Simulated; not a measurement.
# Monolayer GaS in a field along the normal: induced dipole (PBEsol)

A gate puts a field across monolayer GaS. How large is the induced dipole, and what happens to the gap?

All values are computed: unnamed code, PBEsol, plane waves, no spin–orbit coupling; sawtooth field with a dipole correction, atoms held at their zero-field places, cell area 11.13 Å². The field is the one in the vacuum. Energy changes count from the zero-field run.

| field (V/Å) | dipole (e·Å) | energy change (meV) | gap on the path (eV) |
| --- | --- | --- | --- |
| 0.05 | 0.019 | -0.5 | 2.40 |
| 0.1 | 0.039 | -1.9 | 2.40 |
| 0.2 | 0.077 | -7.7 | 2.40 |
| 0.3 | ? | ? | ? |
| 0.4 | 0.154 | -30.9 | 2.39 |

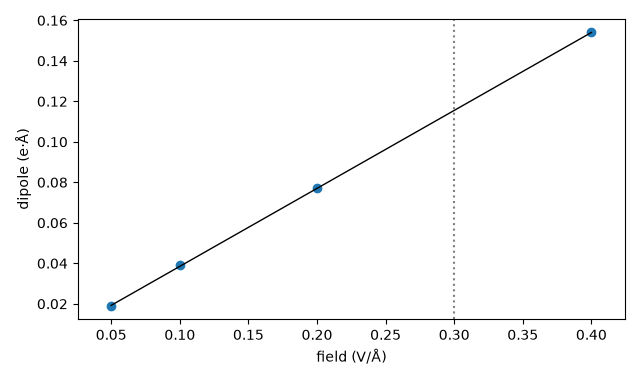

The shown rows (points), the fit (line) and the place of the withheld row (dotted).

**Fit.** A least-squares line through the shown values, as rounded, is dipole = 0.000 + 0.385 × field (V/Å); it misses them by 0.000 e·Å at most. The fit misses the rows by 0.000 e·Å on average, and their plain mean by 0.043 e·Å, so the fit does better. The slope is the electronic polarisability of the cell, α = 0.385 e·Å²/V. It also sets the energy, −αF²/2 for a sheet without a dipole of its own: -30.8 meV at 0.4 V/Å. From the weakest to the strongest field the gap on the path changes by -0.01 eV.

**The withheld row.** The prediction is 0.000 + 0.385 × (0.3) = 0.115 e·Å. The run gave dipole 0.116 e·Å, energy change -17.4 meV, gap on the path 2.40 eV. The miss in dipole is +0.001 e·Å, two units of the last digit or less. The mean of the shown rows would have missed by +0.044 e·Å.

Ions don't move, so the lattice part of the screening is missing; semilocal functionals overestimate polarisabilities somewhat.

Measured cost of this study's runs, whether or not they are used above (GaS, 4 atoms, cutoff 420 eV), all on 4 threads of Arm Neoverse V1, shared host:

| run | level | k-mesh | runs | wall time |
| --- | --- | --- | --- | --- |
| relaxation of atoms | PBEsol+D3(BJ) | 6×6×1 | 1 | 2.8 s |
| SCF, states at listed k-points and DOS | PBEsol | 12×12×1 | 1 | 10 s |
| SCF and bands | PBEsol | 12×12×1 | 5 | 10 to 11 s each |
